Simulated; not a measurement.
**Charge state +1 of Br_Cl in Na2MgCl4 (Pbam)**

Wanted: the geometry of Br_Cl at charge +1 in Na2MgCl4 (Pbam), and the states that it brings. We take a cell of 42 host atoms with 1 Cl taken out and 1 Br put in.

Calculated with an electronic-structure code; plane-wave PAW DFT, PBEsol; relaxation and single points of a defect supercell at fixed charge in a uniform background.

## 1. The starting structure

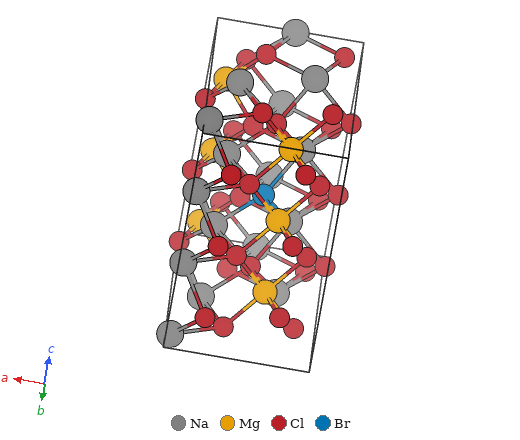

Start, viewed from a free direction; sodium grey, magnesium orange, chlorine red, bromine blue. Some periodic images of atoms are drawn too.

The cell holds 42 atoms: 12 Na, 6 Mg, 23 Cl and 1 Br. Cell: a = 6.880 Å, b = 11.789 Å, c = 11.377 Å, α = 90.0°, β = 90.0°, γ = 90.0°. It derives from Na2MgCl4 (space group Pbam). Nearest the centre at fractional (0.621, 0.304, 0.667): Br37 at 0.00 Å, Mg33 at 2.46 Å, Na16 at 2.78 Å, Na30 at 2.78 Å, Na17 at 2.78 Å, Na31 at 2.78 Å, Cl27 at 3.50 Å, Cl41 at 3.50 Å. The cell carries charge +1.

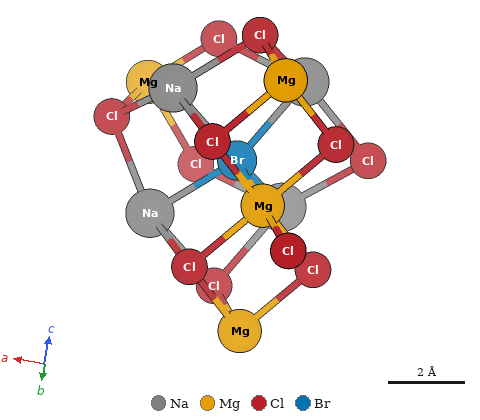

The atoms within 5 Å of the centre.

Known beforehand: the electronic dielectric constant, (2.70, 2.76, 2.77), and the static one, (6.43, 8.70, 6.62), computed on the host (DFPT, PBEsol).

The cell's shortest repeat is 6.9 Å.

The run is spin-polarised, with the moment locked to 1 μB.

## 2. Relaxing the atoms, PBEsol

The atoms start from small random displacements, which break the site symmetry. Forces are taken at one point at (¼, ¼, ¼). The cell holds 1 electron fewer than the neutral one, with a uniform background that keeps it neutral on the whole. The electron count is odd, so at least one spin is unpaired; this run locks the moment at 1 μB.

qp1_M1.relax/input.yaml

```yaml
crystal:
  lattice:
    - [6.87985061, 0.0, 0.0]
    - [0.0, 11.78917421, 0.0]
    - [0.0, 0.0, 11.37719258]
  atoms:
    - { symbol: Na, position: [0.08588898, 0.6808967, 0.16666667] }
    - { symbol: Na, position: [0.91411102, 0.3191033, 0.16666667] }
    - { symbol: Na, position: [0.41411102, 0.1808967, 0.16666667] }
    - { symbol: Na, position: [0.58588898, 0.8191033, 0.16666667] }
    - { symbol: Mg, position: [0.5, 0.5, 0.0] }
    - { symbol: Mg, position: [0.0, 0.0, 0.0] }
    - { symbol: Cl, position: [0.12053902, 0.19631038, 0.0] }
    - { symbol: Cl, position: [0.87946098, 0.80368962, 0.0] }
    - { symbol: Cl, position: [0.62053902, 0.30368962, 0.0] }
    - { symbol: Cl, position: [0.37946098, 0.69631038, 0.0] }
    - { symbol: Cl, position: [0.23629736, 0.95598211, 0.16666667] }
    - { symbol: Cl, position: [0.76370264, 0.04401789, 0.16666667] }
    - { symbol: Cl, position: [0.73629736, 0.54401789, 0.16666667] }
    - { symbol: Cl, position: [0.26370264, 0.45598211, 0.16666667] }
    - { symbol: Na, position: [0.08588898, 0.6808967, 0.5] }
    - { symbol: Na, position: [0.91411102, 0.3191033, 0.5] }
    - { symbol: Na, position: [0.41411102, 0.1808967, 0.5] }
    - { symbol: Na, position: [0.58588898, 0.8191033, 0.5] }
    - { symbol: Mg, position: [0.5, 0.5, 0.33333333] }
    - { symbol: Mg, position: [0.0, 0.0, 0.33333333] }
    - { symbol: Cl, position: [0.12053902, 0.19631038, 0.33333333] }
    - { symbol: Cl, position: [0.87946098, 0.80368962, 0.33333333] }
    - { symbol: Cl, position: [0.62053902, 0.30368962, 0.33333333] }
    - { symbol: Cl, position: [0.37946098, 0.69631038, 0.33333333] }
    - { symbol: Cl, position: [0.23629736, 0.95598211, 0.5] }
    - { symbol: Cl, position: [0.76370264, 0.04401789, 0.5] }
    - { symbol: Cl, position: [0.73629736, 0.54401789, 0.5] }
    - { symbol: Cl, position: [0.26370264, 0.45598211, 0.5] }
    - { symbol: Na, position: [0.08588898, 0.6808967, 0.83333333] }
    - { symbol: Na, position: [0.91411102, 0.3191033, 0.83333333] }
    - { symbol: Na, position: [0.41411102, 0.1808967, 0.83333333] }
    - { symbol: Na, position: [0.58588898, 0.8191033, 0.83333333] }
    - { symbol: Mg, position: [0.5, 0.5, 0.66666667] }
    - { symbol: Mg, position: [0.0, 0.0, 0.66666667] }
    - { symbol: Cl, position: [0.12053902, 0.19631038, 0.66666667] }
    - { symbol: Cl, position: [0.87946098, 0.80368962, 0.66666667] }
    - { symbol: Br, position: [0.62053902, 0.30368962, 0.66666667] }
    - { symbol: Cl, position: [0.37946098, 0.69631038, 0.66666667] }
    - { symbol: Cl, position: [0.23629736, 0.95598211, 0.83333333] }
    - { symbol: Cl, position: [0.76370264, 0.04401789, 0.83333333] }
    - { symbol: Cl, position: [0.73629736, 0.54401789, 0.83333333] }
    - { symbol: Cl, position: [0.26370264, 0.45598211, 0.83333333] }
  host:
    repeats: [1, 1, 3]
    atoms:
      - { symbol: Na, position: [0.08588898, 0.6808967, 0.5] }
      - { symbol: Na, position: [0.91411102, 0.3191033, 0.5] }
      # ... 12 more atoms of the perfect host
total_charge: 1
basis:
  ecutwfc: 420
  xc_grid: 2
hamiltonian:
  xc: pbesol
kpoints:
  mp_grid: { grid: [1, 1, 1], shift: [0.25, 0.25, 0.25] }
magnetization:
  spin_polarized: true
  initial_magnetization: 1
  spin_locking: { lock_magnetization: hard }
scf:
  occupations: { method: fixed }
  max_iter: 100
output:
  forces: true
  charged_corrections:
    epsilon: [2.7, 2.76, 2.77]
    static_epsilon: [6.43, 8.7, 6.62]
    defect_position: [0.620101, 0.30343, 0.666667]
relax:
  f_tol: 0.03
  max_steps: 80
  random_displacement: { seed: 5094 }
checkpoint:
  write: "../qp1_M1.relax.run"
  compress: false
  write_wavefunctions: true
  write_every: 100000
```

Started as:

```bash
$ dft run input.yaml --threads 2 --pin off --max-ram 3768MiB --backend cpu --events-out ev --progress --plain --runs-dir out
```

Numbers of over 12 decimals in the logs are rounded to 6 here.

Output:

```text
[... repeated set-up lines and file paths are left out, and long positions are rounded to six places ...]
Engine: dft, aarch64-unknown-linux-gnu
Pseudopotentials: kind: paw
Pseudopotential: Na, paw, valence charge 9, recommended cutoff 420 eV (normal), Na.paw
Pseudopotential: Mg, paw, valence charge 10, recommended cutoff 420 eV (normal), Mg.paw
Pseudopotential: Cl, paw, valence charge 7, recommended cutoff 420 eV (normal), Cl.paw
Pseudopotential: Br, paw, valence charge 7, recommended cutoff 420 eV (normal), Br.paw
Functional definition: PBEsol
  exchange = pbesol_x
  correlation = pbesol_c
Crystal: 42 atoms, lattice volume = 922.779 Å³
Basis set: ecut = 420 eV, 18023 PW (Γ), exchange–correlation on 96×160×160 points (8 copies of the dense FFT grid, shifted against one another)
Bands: 210, of which v1, the nominal top of the filled ones, is band 168 counted from 1 (167 counted from 0)
Symmetry: 1 space group operations
k-points: 1
Non-local potential: Na, projectors of the file, l = 0: 3, l = 1: 2, l = 2: 1
Non-local potential: Mg, projectors of the file, l = 0: 3, l = 1: 2, l = 2: 1
Non-local potential: Cl, projectors of the file, l = 0: 2, l = 1: 2, l = 2: 2
Non-local potential: Br, projectors of the file, l = 0: 2, l = 1: 2, l = 2: 2
PAW form: soft (Blöchl's): semilocal exchange-correlation on the pseudo side does not see the compensation charge
PAW frozen core: Na, regenerated for the run's functional, and the local potential with it (the file was generated under x = pbe(κ = 0.804, μ = 0.219515), c = pbe(β = 0.066725))
PAW frozen core: Mg, regenerated for the run's functional, and the local potential with it (the file was generated under x = pbe(κ = 0.804, μ = 0.219515), c = pbe(β = 0.066725))
PAW frozen core: Cl, regenerated for the run's functional, and the local potential with it (the file was generated under x = pbe(κ = 0.804, μ = 0.219515), c = pbe(β = 0.066725))
PAW frozen core: Br, regenerated for the run's functional, and the local potential with it (the file was generated under x = pbe(κ = 0.804, μ = 0.219515), c = pbe(β = 0.066725))
PAW one-centre angular grid: Na, 110 points (default); XC on 64 Gauss nodes
PAW one-centre angular grid: Mg, 110 points (default); XC on 64 Gauss nodes
PAW one-centre angular grid: Cl, 110 points (default); XC on 64 Gauss nodes
PAW one-centre angular grid: Br, 110 points (default); XC on 64 Gauss nodes
Initial density: superposition of atomic densities (chi_scale 0.1, normalization cell, long waves kept (reshape's long-wave potential 0.11 eV rms))
Starting moments: Σ|m| = 1 μB on 42 of 42 sites
Initial wavefunctions: pseudopotential atomic-orbital guess
Functional: x = pbesol(κ = 0.804, μ = 0.123457), c = pbesol(β = 0.046)
SCF iter   1: F=—  HF=-56414.578267 eV  |F-HF|=—  |Δ(HF+E_count)|=         —  Δρ=3.56e-2 (↑3.20e-2 ↓3.56e-2)  dr2=3.88e1  dr2_m=1.09e-1  M=1.000 μB ∫|m|=1.026 μB  β_m=0.30  ethr=3.10e-3  ⟨swp⟩=6.0  Hψ=1232  notcnv=0  defer=70
preconditioner: auto → Resta (q_TF=auto, 2.304 Å⁻¹)  ε∞=3.1  [insulator: Δε(μ)=0.097 eV  Ē_g=11.559 eV  n_scr=192 (ndim 8)  ℏωp=16.9 eV  f_vac=0.019  ε∞_Penn≈3.1]
spin=Collinear: Resta preconditioning applied to the charge; magnetization (m = ρ↑ − ρ↓) channel mixes plain (no charge-response kernel on spin).
SCF iter   2: F=—  HF=-56403.679044 eV  |F-HF|=—  |Δ(HF+E_count)|=    1.09e1  Δρ=2.21e-2 (↑1.97e-2 ↓2.21e-2)  dr2=1.65e1  dr2_m=3.32e-2  M=1.000 μB ∫|m|=1.029 μB  β_m=0.51  ethr=3.10e-3  ⟨swp⟩=2.0  Hψ=724  notcnv=0  defer=74
SCF iter   3: F=—  HF=-56397.269177 eV  |F-HF|=—  |Δ(HF+E_count)|=    6.41e0  Δρ=1.37e-2 (↑5.40e-3 ↓1.37e-2)  dr2=7.65e0  dr2_m=2.74e-1  M=1.000 μB ∫|m|=1.109 μB  β_m=0.47  ethr=3.10e-3  ⟨swp⟩=3.0  Hψ=696  notcnv=0  defer=80
SCF iter   4: F=—  HF=-56395.942828 eV  |F-HF|=—  |Δ(HF+E_count)|=    1.33e0  Δρ=5.59e-3 (↑3.32e-3 ↓5.59e-3)  dr2=1.12e0  dr2_m=3.99e-2  M=1.000 μB ∫|m|=1.052 μB  β_m=0.64  ethr=2.28e-3  ⟨swp⟩=2.0  Hψ=452  notcnv=0  defer=80
SCF iter   5: F=—  HF=-56395.803483 eV  |F-HF|=—  |Δ(HF+E_count)|=   1.39e-1  Δρ=3.70e-3 (↑1.71e-3 ↓3.70e-3)  dr2=5.59e-1  dr2_m=1.89e-2  M=1.000 μB ∫|m|=1.057 μB  β_m=0.64  ethr=3.34e-4  ⟨swp⟩=3.0  Hψ=594  notcnv=0  defer=81
SCF iter   6: F=—  HF=-56395.739433 eV  |F-HF|=—  |Δ(HF+E_count)|=   6.41e-2  Δρ=3.29e-3 (↑6.81e-4 ↓3.29e-3)  dr2=3.08e-1  dr2_m=1.95e-2  M=1.000 μB ∫|m|=1.057 μB  β_m=0.55  ethr=1.67e-4  ⟨swp⟩=3.5  Hψ=541  notcnv=0  defer=81
SCF iter   7: F=—  HF=-56395.715024 eV  |F-HF|=—  |Δ(HF+E_count)|=   2.44e-2  Δρ=1.81e-3 (↑4.94e-4 ↓1.81e-3)  dr2=1.10e-1  dr2_m=6.05e-3  M=1.000 μB ∫|m|=1.054 μB  β_m=0.65  ethr=9.18e-5  ⟨swp⟩=3.0  Hψ=356  notcnv=0  defer=81
SCF iter   8: F=—  HF=-56395.706768 eV  |F-HF|=—  |Δ(HF+E_count)|=   8.26e-3  Δρ=9.27e-4 (↑2.62e-4 ↓9.27e-4)  dr2=2.52e-2  dr2_m=1.77e-3  M=1.000 μB ∫|m|=1.052 μB  β_m=0.69  ethr=3.28e-5  ⟨swp⟩=2.5  Hψ=450  notcnv=0  defer=81
SCF iter   9: F=—  HF=-56395.706426 eV  |F-HF|=—  |Δ(HF+E_count)|=   3.42e-4  Δρ=3.25e-4 (↑1.31e-4 ↓3.25e-4)  dr2=2.81e-3  dr2_m=1.81e-4  M=1.000 μB ∫|m|=1.052 μB  β_m=0.72  ethr=7.51e-6  ⟨swp⟩=3.0  Hψ=522  notcnv=0  defer=81
SCF iter  10: F=—  HF=-56395.706893 eV  |F-HF|=—  |Δ(HF+E_count)|=   4.66e-4  Δρ=1.81e-4 (↑5.78e-5 ↓1.81e-4)  dr2=1.16e-3  dr2_m=5.84e-5  M=1.000 μB ∫|m|=1.052 μB  β_m=0.67  ethr=8.38e-7  ⟨swp⟩=2.5  Hψ=527  notcnv=0  defer=81
SCF iter  11: F=—  HF=-56395.706964 eV  |F-HF|=—  |Δ(HF+E_count)|=   7.13e-5  Δρ=8.42e-5 (↑2.82e-5 ↓8.42e-5)  dr2=2.28e-4  dr2_m=1.26e-5  M=1.000 μB ∫|m|=1.052 μB  β_m=0.64  ethr=3.46e-7  ⟨swp⟩=2.0  Hψ=435  notcnv=0  defer=81
SCF iter  12: F=—  HF=-56395.707016 eV  |F-HF|=—  |Δ(HF+E_count)|=   5.22e-5  Δρ=5.68e-5 (↑1.70e-5 ↓5.68e-5)  dr2=9.43e-5  dr2_m=5.76e-6  M=1.000 μB ∫|m|=1.052 μB  β_m=0.56  ethr=6.80e-8  ⟨swp⟩=2.0  Hψ=481  notcnv=0  defer=81
SCF iter  13: F=—  HF=-56395.707034 eV  |F-HF|=—  |Δ(HF+E_count)|=   1.82e-5  Δρ=1.58e-5 (↑9.21e-6 ↓1.58e-5)  dr2=8.87e-6  dr2_m=3.25e-7  M=1.000 μB ∫|m|=1.052 μB  β_m=0.63  ethr=6.72e-9  ⟨swp⟩=2.0  Hψ=1129  notcnv=0
SCF iter  14: F=—  HF=-56395.707047 eV  |F-HF|=—  |Δ(HF+E_count)|=   1.27e-5  Δρ=1.07e-5 (↑4.46e-6 ↓1.07e-5)  dr2=3.20e-6  dr2_m=2.12e-7  M=1.000 μB ∫|m|=1.052 μB  β_m=0.62  ethr=2.65e-9  ⟨swp⟩=3.0  Hψ=896  notcnv=0
SCF iter  15: F=-56395.707051 eV  HF=-56395.707051 eV  |F-HF|=1.63e-8  |Δ(HF+E_count)|=   3.74e-6  Δρ=3.21e-6 (↑1.81e-6 ↓3.21e-6)  dr2=5.40e-7  dr2_m=1.66e-8  M=1.000 μB ∫|m|=1.052 μB  ethr=9.55e-10  ⟨swp⟩=2.5  Hψ=777  notcnv=0
SCF 1 converged in 15 iterations: F = -56395.707051 eV  dr2 = 5.40e-7
  greatest PAW one-centre occupation: 1.000 electrons in one spin orbital (limit 2), on the Mg atom at site 5 (counted from 0), in its partial waves of l = 0
relax step   1: F+E_penalty+E_count = -56395.70705072 eV  Δ(F+E_penalty+E_count) = +0.000e0 eV  max|allowed force component| = 5.216e-1 eV/Å  Δτ_max = 0.0000 Å  (15 SCF iters, dr2 threshold 2.25e-5 eV, accepted)
[... the SCF cycles and remarks between the steps are left out from here to the last step ...]
relax step   2: F+E_penalty+E_count = -56395.99352901 eV  Δ(F+E_penalty+E_count) = -2.865e-1 eV  max|allowed force component| = 2.421e-1 eV/Å  Δτ_max = 0.1614 Å  (11 SCF iters, dr2 threshold 1.70e-5 eV, accepted)
relax step   3: F+E_penalty+E_count = -56396.07969221 eV  Δ(F+E_penalty+E_count) = -8.616e-2 eV  max|allowed force component| = 7.124e-2 eV/Å  Δτ_max = 0.0997 Å  (11 SCF iters, dr2 threshold 3.66e-6 eV, accepted)
relax step   4: F+E_penalty+E_count = -56396.08794650 eV  Δ(F+E_penalty+E_count) = -8.254e-3 eV  max|allowed force component| = 3.984e-2 eV/Å  Δτ_max = 0.0353 Å  (10 SCF iters, accepted)
SCF iter   1: F=—  HF=-56396.090548 eV  |F-HF|=—  |Δ(HF+E_count)|=         —  Δρ=5.25e-4 (↑2.73e-4 ↓5.25e-4)  dr2=6.48e-3  dr2_m=4.28e-4  M=1.000 μB ∫|m|=1.056 μB  β_m=0.30  ethr=1.76e-5  ⟨swp⟩=5.0  Hψ=710  notcnv=0  defer=81
SCF iter   2: F=—  HF=-56396.089841 eV  |F-HF|=—  |Δ(HF+E_count)|=   7.08e-4  Δρ=2.61e-4 (↑2.00e-4 ↓2.61e-4)  dr2=1.42e-3  dr2_m=5.14e-5  M=1.000 μB ∫|m|=1.056 μB  β_m=0.34  ethr=1.93e-6  ⟨swp⟩=1.0  Hψ=448  notcnv=0  defer=81
SCF iter   3: F=—  HF=-56396.089620 eV  |F-HF|=—  |Δ(HF+E_count)|=   2.21e-4  Δρ=1.74e-4 (↑1.35e-4 ↓1.74e-4)  dr2=5.96e-4  dr2_m=2.71e-5  M=1.000 μB ∫|m|=1.056 μB  β_m=0.51  ethr=4.25e-7  ⟨swp⟩=1.0  Hψ=344  notcnv=0  defer=80
SCF iter   4: F=—  HF=-56396.089482 eV  |F-HF|=—  |Δ(HF+E_count)|=   1.38e-4  Δρ=7.04e-5 (↑2.83e-5 ↓7.04e-5)  dr2=1.28e-4  dr2_m=8.86e-6  M=1.000 μB ∫|m|=1.056 μB  β_m=0.45  ethr=1.78e-7  ⟨swp⟩=2.0  Hψ=643  notcnv=0  defer=76
SCF iter   5: F=—  HF=-56396.089443 eV  |F-HF|=—  |Δ(HF+E_count)|=   3.92e-5  Δρ=1.49e-5 (↑1.32e-5 ↓1.49e-5)  dr2=7.10e-6  dr2_m=3.06e-7  M=1.000 μB ∫|m|=1.056 μB  β_m=0.55  ethr=3.82e-8  ⟨swp⟩=2.0  Hψ=377  notcnv=0  defer=76
SCF iter   6: F=—  HF=-56396.089242 eV  |F-HF|=—  |Δ(HF+E_count)|=   2.01e-4  Δρ=5.59e-6 (↑5.32e-6 ↓5.59e-6)  dr2=9.44e-7  dr2_m=3.62e-8  M=1.000 μB ∫|m|=1.056 μB  β_m=0.63  ethr=2.12e-9  ⟨swp⟩=2.0  Hψ=487  notcnv=0  defer=76
SCF iter   7: F=—  HF=-56396.089242 eV  |F-HF|=—  |Δ(HF+E_count)|=   3.35e-7  Δρ=2.45e-6 (↑1.64e-6 ↓2.45e-6)  dr2=1.44e-7  dr2_m=9.16e-9  M=1.000 μB ∫|m|=1.056 μB  β_m=0.70  ethr=2.82e-10  ⟨swp⟩=2.0  Hψ=581  notcnv=0  defer=76
iter 8 did not close the SCF: its close was put off for a magnetic moment that had not settled (scf_convergence_deferred on its scf_iter line)
SCF iter   8: F=-56396.089242 eV  HF=-56396.089242 eV  |F-HF|=2.29e-8  |Δ(HF+E_count)|=   6.31e-8  Δρ=1.28e-6 (↑5.40e-7 ↓1.28e-6)  dr2=4.81e-8  dr2_m=2.21e-9  M=1.000 μB ∫|m|=1.056 μB  β_m=0.63  ethr=2.99e-11  ⟨swp⟩=3.5  Hψ=1170  notcnv=0
SCF iter   9: F=-56396.089242 eV  HF=-56396.089242 eV  |F-HF|=2.64e-9  |Δ(HF+E_count)|=   2.63e-9  Δρ=3.21e-7 (↑2.35e-7 ↓3.21e-7)  dr2=3.10e-9  dr2_m=1.21e-10  M=1.000 μB ∫|m|=1.056 μB  ethr=1.44e-11  ⟨swp⟩=2.0  Hψ=915  notcnv=0
SCF 5 converged in 9 iterations: F = -56396.089242 eV  dr2 = 3.10e-9
relax step   5: F+E_penalty+E_count = -56396.08924191 eV  Δ(F+E_penalty+E_count) = -1.295e-3 eV  max|allowed force component| = 2.201e-2 eV/Å  Δτ_max = 0.0153 Å  (9 SCF iters, accepted)
NSCF: frozen V_eff on 1 k-points
the band table was solved once a step of the walk had ended and its energy, with any forces and stress, was formed, with the checks that follow a solve (2020 applications of the Hamiltonian). They found nothing against the state; [...]
SCF converged after 9 iterations
Stability checked in part: among states of this total moment the steps that led to this state did not find it unstable. No probe was made; neither looks for a lower state of another moment (fixed_total_moment; see scf.lower_state_search)
Magnetization: 1.0000 μB (168.0000 up, 167.0000 down)
Absolute magnetization: 1.0538 μB (∫|ρ↑−ρ↓|, with the PAW one-centre terms)
Spin contamination: 0.0003 ħ² per cell (⟨S²⟩ above its minimum at these occupations)
Per-site moments (μB) at R_I (Å): [(0.000183308, 1.143131), (0.000102186, 1.139889), (4.3213852030905554e-5, 1.138076), [... 39 left out ...]
Free energy (F): -56396.089242 eV
Harris-Foulkes:  -56396.089242 eV  (|F-HF|=2.64e-9)
Internal energy: -56396.089242 eV  (E = F + TS)
E sigma→0 (E₀):  -56396.089242 eV
Fermi energy:    1.849237 (↑ 1.833793, ↓ 1.849237) eV
--- Per-component energies (eV) ---
  E_band       = -5155.489452
  E_kinetic    = 5750.842351
  E_local      = -31949.779126  (includes V_loc(G=0)·N_el)
  E_nonlocal   = 2700.457128
  E_hartree    = 11323.348540
  E_xc         = -3335.615149
  E_vxc        = -3719.840582  (∫ρ·V_xc dr)
  E_paw        = -21696.245182  (= ΣΔE_a)
  E_vpaw       = -583.867967  (= ΣTr[D̂ρ^β])
  E_aug_tail   = 0.001946  (compensation charges beyond the density's cutoff)
  E_ewald      = -19192.005457
  E_core_change = 2.905708  (= ΣΔE_core)
  E_smearing   = -0.000000  (= −TS)
  E_closure    = -0.000000  (closes the sum)
  E_deformation_potential = 10.377529  (in the stress; not in F)
  Σ components = -56396.089242   (vs F -56396.089242, Δ=0.00e0)
--- Forces (eV/Å), atoms counted from 1 ---
  atom   1  Na     0.00061912     0.00522504     0.00010307
  atom   2  Na    -0.00037918    -0.00295110    -0.00283984
  [... 13 atoms left out ...]
  atom  16  Na    -0.00030748     0.00071300    -0.00315172
  atom  17  Na     0.00139952     0.00154717     0.00171870
  [... 9 atoms left out ...]
  atom  27  Cl     0.00031730    -0.00705477     0.00365976
  atom  28  Cl     0.00755273    -0.00898282     0.00136454
  [... 1 atom left out ...]
  atom  30  Na    -0.00084217     0.00381155    -0.00078752
  atom  31  Na    -0.00328173     0.00731161    -0.00268856
  [... 1 atom left out ...]
  atom  33  Mg     0.01370802     0.02201548     0.01293956
  [... 3 atoms left out ...]
  atom  37  Br    -0.00742336    -0.01050964    -0.00384514
  [... 3 atoms left out ...]
  atom  41  Cl    -0.00996870    -0.00619877    -0.00146669
  atom  42  Cl     0.00904201    -0.00302865    -0.00349977
  max |Σ_I F_I| component: 6.03e-5 eV/Å
--- Charged-cell corrections in eV (Makov–Payne, q = +1.000 e, ε = [6.430, 8.700, 6.620]) ---
  F (periodic)     = -56396.089242  (uncorrected; the corrections below are reported, never added to it)
  E_corr1          = +0.271656  (monopole, q²α_M/2ε̄L, of the cell on which ε is isotropic)
  F Makov-Payne    = -56395.817586  (F + E_corr1; no measured alignment; for a localised charge, not one spread in a band: unchecked)
  no potential alignment in this run, which stands beside a crystal: run the host's input off dft write-host-input, and read the two finished runs by dft place-levels (neither reads a slab, a wire or a sheet, whose cell leaves a vacuum)
--- Band table (eV) ---
  k-point 0 ↑: bands = ["-71.3084", "-71.1794", "-71.1726", "-71.1576", [... 202 left out ...] "11.3724", "11.4771", "11.5829", "11.6045"]
  k-point 0 ↓: bands = ["-71.3080", "-71.1794", "-71.1726", "-71.1579", [... 202 left out ...] "11.3860", "11.4919", "11.5943", "11.6155"]
--- Relaxed structure (5 steps of the walk, 5 accepted, 0 SCFs on fresh bases) ---
  F+E_penalty+E_count = -56396.08924191 eV   max|allowed force component| = 2.201e-2 eV/Å
  atoms:
    - { symbol: Na, position: [0.084828, 0.681288, 0.166137] }
    - { symbol: Na, position: [0.915038, 0.319278, 0.166912] }
    [... 13 atoms left out ...]
    - { symbol: Na, position: [0.931205, 0.323147, 0.492359] }
    - { symbol: Na, position: [0.411675, 0.170958, 0.491877] }
    [... 9 atoms left out ...]
    - { symbol: Cl, position: [0.736019, 0.546480, 0.501100] }
    - { symbol: Cl, position: [0.270928, 0.456115, 0.503157] }
    [... 1 atom left out ...]
    - { symbol: Na, position: [0.931555, 0.323540, 0.841579] }
    - { symbol: Na, position: [0.411909, 0.171505, 0.841326] }
    [... 1 atom left out ...]
    - { symbol: Mg, position: [0.498679, 0.511954, 0.667132] }
    [... 3 atoms left out ...]
    - { symbol: Br, position: [0.631344, 0.296472, 0.665917] }
    [... 3 atoms left out ...]
    - { symbol: Cl, position: [0.736844, 0.546244, 0.831754] }
    - { symbol: Cl, position: [0.270343, 0.456797, 0.831574] }
```

It took 3.2 min on 2 threads of Arm Neoverse V2, shared host; peak memory 2.2 GiB.

(Continued in part 2 of 3.)

[Logs are printed without paths, hosts, clocks, repeated set-up lines and the standing remarks that a program may print on its own settings, such as how far it seeks lower states.]

[Hosts, paths, dates, database ids (printed as entryN), source tags and the programs' standing remarks are cut or masked in the printed files.]

[A defect's name tells the site on which it was built; relaxed atoms can leave that site.]

[For some hosts the program warned that the k-mesh of the response run may be too coarse for force constants and the static dielectric constant; such warnings are not shown here.]
